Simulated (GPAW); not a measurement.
Consider S on a P site in ZrCu2P2.

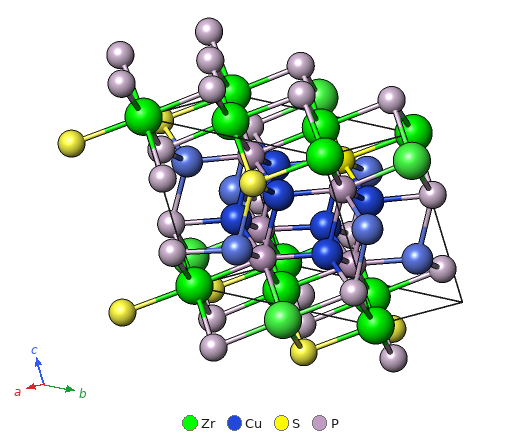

The structure (zirconium green, copper blue, sulfur yellow, phosphorus pink). Some periodic images of atoms are drawn too.

```
Zr Cu S P
1.0
     5.69573    3.28843    0.00000
     0.00000   -6.57686    0.00000
     1.89858    3.28843   -6.15259
Zr Cu S P
3 6 1 5
Cartesian
  5.6914 3.2195 -0.0242
  1.9604 -3.2577 -0.0242
  3.7396 0.0382 -0.0243
  1.8986 -1.0962 -2.1557
  3.7971 2.1923 -2.2214
  5.6957 -1.0962 -2.1971
  3.8474 -2.2189 -3.9115
  5.6476 1.0660 -3.9115
  1.8966 1.1530 -3.9115
  1.8986 -1.0961 -4.6531
  3.7972 2.1923 -4.6265
  5.6957 -1.0961 -4.6310
  3.8050 -2.1886 -1.5410
  5.6950 1.0874 -1.5410
  1.8914 1.1011 -1.5410
```

Absorber: atom 10, with 3 Cu at 2.37 Å, 1 Cu at 2.50 Å and 3 Zr at 2.73 Å (7-fold; the defect atom itself). Method: GPAW, PBE, excited-electron core hole (neutral cell), 15-atom cell with 6.6 Å between holes, 4×4×4 k points, dipole transitions, Gaussian full width 0.9 eV up to 4 eV, rising linearly to 3.5 eV at 25 eV.

Question: What does the S K edge look like?

Main maxima up to 24 eV above the zero (height): 1.1 eV (1.19), 4.6 eV (1.91), 6.1 eV (1.66) and 15.0 eV (0.84). A K edge sees empty p states; the first features are S p mixed into the empty d states of the Zr neighbours, and the broad ones above probably into the cations' higher empty bands. The total-energy difference is 2467.11 eV. The functional leaves an error of a few eV in such absolute values.

The S K spectrum (energy from the lowest empty level; intensity scaled to a mean of 1 over the first 20 eV):

| E (eV) | isotropic | ε ∥ x | ε ∥ z |
| --- | --- | --- | --- |
| -2.0 | 0.00 | 0.00 | 0.00 |
| -0.5 | 0.11 | 0.10 | 0.13 |
| 1.0 | 1.18 | 1.21 | 1.11 |
| 2.5 | 1.00 | 0.94 | 1.12 |
| 4.0 | 1.49 | 1.51 | 1.46 |
| 5.5 | 1.62 | 1.77 | 1.31 |
| 7.0 | 1.31 | 1.32 | 1.29 |
| 8.5 | 0.98 | 0.97 | 1.01 |
| 10.0 | 0.80 | 0.80 | 0.80 |
| 11.5 | 0.80 | 0.75 | 0.90 |
| 13.0 | 0.79 | 0.77 | 0.83 |
| 14.5 | 0.83 | 0.84 | 0.80 |
| 16.0 | 0.80 | 0.84 | 0.73 |
| 17.5 | 0.76 | 0.79 | 0.71 |
| 19.0 | 0.71 | 0.69 | 0.76 |
| 20.5 | 0.69 | 0.68 | 0.72 |
| 22.0 | 0.70 | 0.71 | 0.69 |
| 23.5 | 0.73 | 0.73 | 0.73 |
| 25.0 | 0.83 | 0.84 | 0.80 |

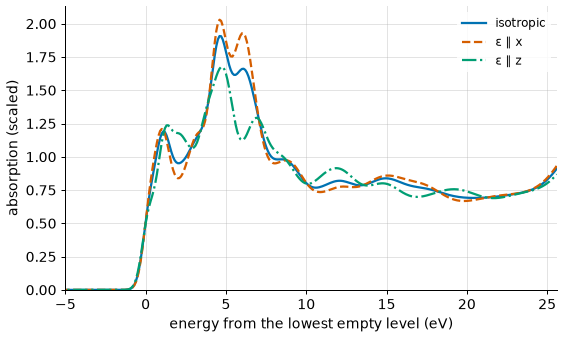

The S K edge.

The hole lies in one spin channel, while the script sums the empty states of both and takes the lower zero; where the two channels are split, this blurs and shifts the curve. The cell shows no gap over 0.35 eV; the host's own band filling, the defect's levels or the functional may be the cause. The starting moments shrank to 0.00 μB or less, so this is hardly a magnetic state. In so small a cell the defects form an ordered array, and no site is far from one. The mesh is coarse (0.29 Å⁻¹ between points), so small maxima may be mesh ripples. Lifetime broadening is put in by hand, and intensities beyond about 20 eV depend on it and on the partial waves; weight that the partial waves miss at high energy is lost.

Measured cost of the runs behind these results (GPAW, PBE, spin-polarised, Zr3Cu6P5S, 15 atoms, k-mesh 3×3×3, cutoff 400 eV), all on 4 MPI ranks of AMD EPYC 9R14 (Zen 4), shared host:

| run | spectrum's k-mesh | empty bands | core hole | wall time |
| --- | --- | --- | --- | --- |
| SCF | – | – | – | 61 s |
| core-level spectrum | 4×4×4 | 124 | XCH | 3.2 min |

[Banner, clock and machine lines of the logs are left out without a mark of their own.]

[Logs are printed without paths, hosts, clocks, repeated set-up lines and the standing remarks that a program may print on its own settings, such as how far it seeks lower states.]

[Hosts, paths, dates, database ids (printed as entryN), source tags and the programs' standing remarks are cut or masked in the printed files.]

[Lists of maxima count a maximum above −3 eV only where it reaches 4 % of the highest in the window and stands out from its surroundings by 2 % of it (1.5 % where it reaches 55 %); shoulders and weaker maxima are passed over, and of the rest the first, up to two pre-edge ones and the few strongest are named.]
